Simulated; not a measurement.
# CrCuO2: which magnetic order is lowest, part 2 of 2

Wanted: the moments of CrCuO2 and the energy of each order that was tried.

Plane-wave spin-polarised DFT; first run at PBE with U = 3.5 eV on Cr d and U = 6 eV on Cu d; each input names its own settings.

So far, largest site moment (μB): step 2 (run 1 (ferro ++)) 2.48; step 3 (start 2: antiferro q=(0,0,1/2) +−+−) 2.45.

In doubt: warnings of the run leave room for a lower electronic state (steps 4, 5), so energies may not be the lowest and differences between runs may mislead.

## 4. Run 3 (antiferro q=(0,1/2,1/2) +−+−)

Level of this step: PBE with U = 3.5 eV on Cr d and U = 6 eV on Cu d; plane-wave spin-polarised DFT, collinear, default PAW files, self-consistent single point.

The density is converged from the given moments; the state reached depends on that start.

The cell is doubled to 8 atoms to hold this order.

This run holds the same structure in another cell (b 5.953 → 11.906 Å, c 11.906 → 11.529 Å, α 28.9 → 14.5°, β 28.9 → 25.3°).

Contents of input.yaml:

```yaml
crystal:
  lattice:
    - [1.4867, 0.8583466452, 5.7]
    - [-2.9734, 1.7166932904, 11.4]
    - [-1.4867, -0.8583466452, 11.4]
  atoms:
    - { symbol: Cr, position: [0.5, 0.0, 0.5], spin: 3.0 }
    - { symbol: Cr, position: [0.5, 0.5, 0.5], spin: -3.0 }
    - { symbol: Cu, position: [0.0, 0.0, 0.0], spin: 1.0 }
    - { symbol: Cu, position: [0.0, 0.5, 0.0], spin: -1.0 }
    - { symbol: O, position: [0.10792, 0.0, 0.10792] }
    - { symbol: O, position: [0.10792, 0.5, 0.10792] }
    - { symbol: O, position: [0.89208, 0.0, 0.89208] }
    - { symbol: O, position: [0.89208, 0.5, 0.89208] }
magnetization:
  spin_polarized: true
kpoints:
  mp_grid: { grid: [10, 5, 10] }
hamiltonian:
  xc: pbe
  hubbard:
    sites:
      - { species: Cr, l: d, u_eff: 3.5 }
      - { species: Cu, l: d, u_eff: 6.0 }
scf:
  occupations: { method: fermi_dirac, width: 0.1 }
checkpoint:
  write: ground.run
  compress: false
  write_wavefunctions: false
  write_every: 100000
```

Launch:

```sh
$ dft run input.yaml --threads 2 --pin off --max-ram 5120MiB --backend cpu --events-out ev --progress --plain --runs-dir out
```

Numbers of over 12 decimals in the logs are rounded to 6 here.

What it wrote:

```text
[...]
Crystal: 8 atoms, lattice volume = 87.286 Å³
Basis set: ecut = 420 eV, 1667 PW (Γ), FFT grids on a1, a2−a3, −2a1+a3
Bands: 59, of which v1, the nominal top of the filled ones, is band 45 counted from 1 (44 counted from 0)
Symmetry: 4 space group operations
[...]
k-points: 156 of 500
[...]
Starting moments: Σ|m| = 8 μB on 4 of 8 sites
[...]
Per-site moments (μB) at R_I (Å): [(2.448868, 0.820470), (-2.448868, 0.820470), (0.00754477, 0.761241), (-0.00754477, 0.761241), (0.011172, 0.761241), (-0.011172, 0.761241), (0.011172, 0.761241), (-0.011172, 0.761241)]
Free energy (F): -22271.568939 eV
[...]
Internal energy: -22271.568937 eV  (E = F + TS)
E sigma→0 (E₀):  -22271.568938 eV
Entropy (-TS):   -0.000001 eV (-0.000 meV/atom)
Fermi energy:    11.956497 eV
[...]
Occupation matrices written to <dir>
[key lines of the parts left out:]
SCF converged after 17 iterations
Magnetization: 0.0000 μB (45.0000 up, 45.0000 down)
```

Run time: 32 s. Hardware: 2 threads of Intel Xeon Platinum 8488C (Sapphire Rapids), shared host; peak memory 1.4 GiB.

Site moment by atom:

| atom | site moment (μB) |
| --- | --- |
| Cr1 | 2.45 |
| Cr2 | -2.45 |
| Cu3 | 0.01 |
| Cu4 | -0.01 |
| O5 | 0.01 |
| O6 | -0.01 |
| O7 | 0.01 |
| O8 | -0.01 |

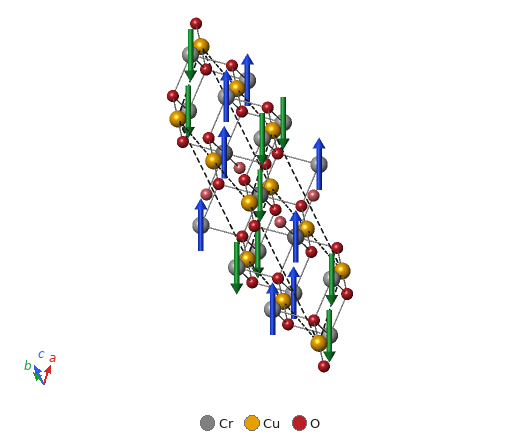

Site moment as arrows, the longest 2.45 μB. Up and down stand for the sign. Arrows give size and sign along the axis of quantisation, drawn up and down the page. The two directions have two colours. Some periodic images of atoms are drawn too.

The run ends antiferromagnetic, with moments up to 2.45 μB; some typed moments fell under 0.15 μB.

## 5. Run 4 (antiferro q=(0,1/2,1/2) +−−+)

This order needs a doubled cell of 8 atoms.

input.yaml, as its differences from that of step 4:

```diff
@@ -8,4 +8,4 @@
     - { symbol: Cr, position: [0.5, 0.5, 0.5], spin: -3.0 }
-    - { symbol: Cu, position: [0.0, 0.0, 0.0], spin: 1.0 }
-    - { symbol: Cu, position: [0.0, 0.5, 0.0], spin: -1.0 }
+    - { symbol: Cu, position: [0.0, 0.0, 0.0], spin: -1.0 }
+    - { symbol: Cu, position: [0.0, 0.5, 0.0], spin: 1.0 }
     - { symbol: O, position: [0.10792, 0.0, 0.10792] }
```

What it wrote:

```text
[...]
Crystal: 8 atoms, lattice volume = 87.286 Å³
Basis set: ecut = 420 eV, 1667 PW (Γ), FFT grids on a1, a2−a3, −2a1+a3
Bands: 59, of which v1, the nominal top of the filled ones, is band 45 counted from 1 (44 counted from 0)
Symmetry: 4 space group operations
[...]
k-points: 156 of 500
[...]
Starting moments: Σ|m| = 8 μB on 4 of 8 sites
[...]
Per-site moments (μB) at R_I (Å): [(2.448870, 0.820470), (-2.448870, 0.820470), (0.00753903, 0.761241), (-0.00753903, 0.761241), (0.011171, 0.761241), (-0.011171, 0.761241), (0.011171, 0.761241), (-0.011171, 0.761241)]
Free energy (F): -22271.568939 eV
[...]
Internal energy: -22271.568937 eV  (E = F + TS)
E sigma→0 (E₀):  -22271.568938 eV
Entropy (-TS):   -0.000001 eV (-0.000 meV/atom)
Fermi energy:    11.956489 eV
[...]
Occupation matrices written to <dir>
[key lines of the parts left out:]
SCF converged after 17 iterations
Magnetization: 0.0000 μB (45.0000 up, 45.0000 down)
```

Elapsed: 31 s, on 2 threads; peak memory 1.4 GiB; 59 s of CPU time.

The run ends antiferromagnetic, with moments up to 2.45 μB; some typed moments fell under 0.15 μB.

## 6. Run 5 (antiferro q=(1/2,1/2,1/2) +−+−)

The cell is doubled to 8 atoms to hold this order.

This run holds the same structure in another cell (a 5.953 → 11.906 Å, b 11.906 → 11.529 Å, α 14.5 → 14.8°, β 25.3 → 14.5°, γ 28.9 → 14.5°).

input.yaml, the sections that differ from step 5:

```yaml
crystal:
  lattice:
    - [2.9734, 1.7166932904, 11.4]
    - [0.0, 1.7166932904, 11.4]
    - [1.4867, -0.8583466452, 11.4]
  atoms:
    - { symbol: Cr, position: [0.75, 0.5, 0.5], spin: 3.0 }
    - { symbol: Cr, position: [0.25, 0.5, 0.5], spin: -3.0 }
    - { symbol: Cu, position: [0.0, 0.0, 0.0], spin: 1.0 }
    - { symbol: Cu, position: [0.5, 0.0, 0.0], spin: -1.0 }
    - { symbol: O, position: [0.94604, 0.10792, 0.10792] }
    - { symbol: O, position: [0.44604, 0.10792, 0.10792] }
    - { symbol: O, position: [0.55396, 0.89208, 0.89208] }
    - { symbol: O, position: [0.05396, 0.89208, 0.89208] }
kpoints:
  mp_grid: { grid: [5, 10, 10] }
# magnetization, hamiltonian, scf, checkpoint: as in step 5
```

What it wrote:

```text
[...]
Crystal: 8 atoms, lattice volume = 87.286 Å³
Basis set: ecut = 420 eV, 1671 PW (Γ), FFT grids on a1−a3, a2−a3, a3
Bands: 59, of which v1, the nominal top of the filled ones, is band 45 counted from 1 (44 counted from 0)
Symmetry: 6 space group operations
[...]
k-points: 58 of 500 (time reversal used)
[...]
Free energy (F): -22271.570323 eV
[...]
Internal energy: -22271.570321 eV  (E = F + TS)
E sigma→0 (E₀):  -22271.570322 eV
Entropy (-TS):   -0.000002 eV (-0.000 meV/atom)
Fermi energy:    11.940052 eV
[...]
Occupation matrices written to <dir>
[key lines of the parts left out:]
SCF converged after 17 iterations
Magnetization: 0.0000 μB (45.0000 up, 45.0000 down)
```

The job ended after 18 s (2 threads; peak memory 0.78 GiB; 35 s of CPU time).

The run ends antiferromagnetic, with moments up to 2.48 μB; some typed moments fell under 0.15 μB, 0.207 meV an atom below the first run in free energy.

## 7. Order 6, typed as ferri +−

input.yaml, the sections that differ from step 6:

```yaml
crystal:
  lattice:
    - [1.4867, 0.8583466452, 5.7]
    - [-1.4867, 0.8583466452, 5.7]
    - [0.0, -1.7166932904, 5.7]
  atoms:
    - { symbol: Cr, position: [0.5, 0.5, 0.5], spin: 3.0 }
    - { symbol: Cu, position: [0.0, 0.0, 0.0], spin: -1.0 }
    - { symbol: O, position: [0.10792, 0.10792, 0.10792] }
    - { symbol: O, position: [0.89208, 0.89208, 0.89208] }
kpoints:
  mp_grid: { grid: [10, 10, 10] }
# magnetization, hamiltonian, scf, checkpoint: as in step 6
```

What it wrote:

```text
[...]
Crystal: 4 atoms, lattice volume = 43.643 Å³
Basis set: ecut = 420 eV, 817 PW (Γ), FFT grids on a1−a3, a2−a3, a3
Bands: 30, of which v1, the nominal top of the filled ones, is band 23 counted from 1 (22 counted from 0)
Symmetry: 12 space group operations
[...]
k-points: 116 of 1000
[...]
Starting moments: Σ|m| = 4 μB on 2 of 4 sites
[...]
Absolute magnetization: 3.1782 μB (∫|ρ↑−ρ↓|, with the PAW one-centre terms)
[...]
Per-site moments (μB) at R_I (Å): [(2.479634, 0.820470), (-0.000765033, 0.761241), (-0.031644, 0.761241), (-0.031644, 0.761241)]
Free energy (F): -11135.784333 eV
[...]
Internal energy: -11135.784331 eV  (E = F + TS)
E sigma→0 (E₀):  -11135.784332 eV
Entropy (-TS):   -0.000002 eV (-0.001 meV/atom)
Fermi energy:    11.923474 eV
[...]
Occupation matrices written to <dir>
[key lines of the parts left out:]
SCF converged after 15 iterations
Magnetization: 3.0000 μB (24.0000 up, 21.0000 down)
```

Run time: 9.1 s. Hardware: 2 threads; peak memory 0.61 GiB; 17 s of CPU time.

The run ends ferromagnetic, with moments up to 2.48 μB; some typed moments fell under 0.15 μB.

## 8. Ranking

Lowest of the starts tried; no proof of the ground state; magnetic atoms are those with over 0.25 μB in the lowest state with moments; «order kept» is no where a typed moment turned over or fell under 0.15 μB. Ranking, by row:

| typed order | final state | order kept | energy over the lowest (meV an atom) | energy (meV a magnetic atom) | largest moment (μB) | net moment (μB a cell) | atoms |
| --- | --- | --- | --- | --- | --- | --- | --- |
| antiferro q=(1/2,1/2,1/2) +-+- | antiferromagnetic | no | 0 | 0 | 2.478 | 0 | 8 |
| antiferro q=(0,1/2,1/2) +-+- | antiferromagnetic | no | 0.173 | 0.692 | 2.449 | 0 | 8 |
| antiferro q=(0,1/2,1/2) +--+ | antiferromagnetic | no | 0.173 | 0.692 | 2.449 | 0 | 8 |
| antiferro q=(0,0,1/2) +-+- | antiferromagnetic | no | 0.195 | 0.779 | 2.449 | 0 | 8 |
| ferri +- | ferromagnetic | no | 0.207 | 0.829 | 2.48 | 3 | 4 |
| ferro ++ | ferromagnetic | no | 0.207 | 0.829 | 2.48 | 3 | 4 |

## 9. Outcome

```yaml
lowest_state_found: antiferromagnetic (typed antiferro q=(1/2,1/2,1/2) +−+−)
largest_site_moment_in_that_state: 2.48 μB
net_moment_a_cell_in_that_state: 0 μB
next_state: antiferromagnetic, 0.692 meV a magnetic atom higher
```

**Reading.** Of the runs that finished, the antiferromagnetic state from the start «antiferro q=(1/2,1/2,1/2) +−+−» lies lowest, with moments up to 2.48 μB, 0.69 meV a magnetic atom below the next, another antiferromagnetic state. The two lowest states lie so close that the mesh, the functional or spin–orbit coupling could swap them.

**Limits.** Only the starts of this study were tried; further patterns, canted and longer-period orders are not in the ranking. The cell is a database entry; whether it is the phase that this substance takes at low temperature was not checked, so the results belong to this structure alone.

[Logs and program files are shortened in this print: banners, set-up blocks, solver, clock and traceback lines can be left out without a mark of their own.]

[Logs are printed without paths, hosts, clocks, repeated set-up lines and the standing remarks that a program may print on its own settings, such as how far it seeks lower states.]

[Hosts, paths, dates, database ids (printed as entryN), source tags and the programs' standing remarks are cut or masked in the printed files.]

[Where a cell is said to come from a database of computed structures, the database is the Materials Project.]
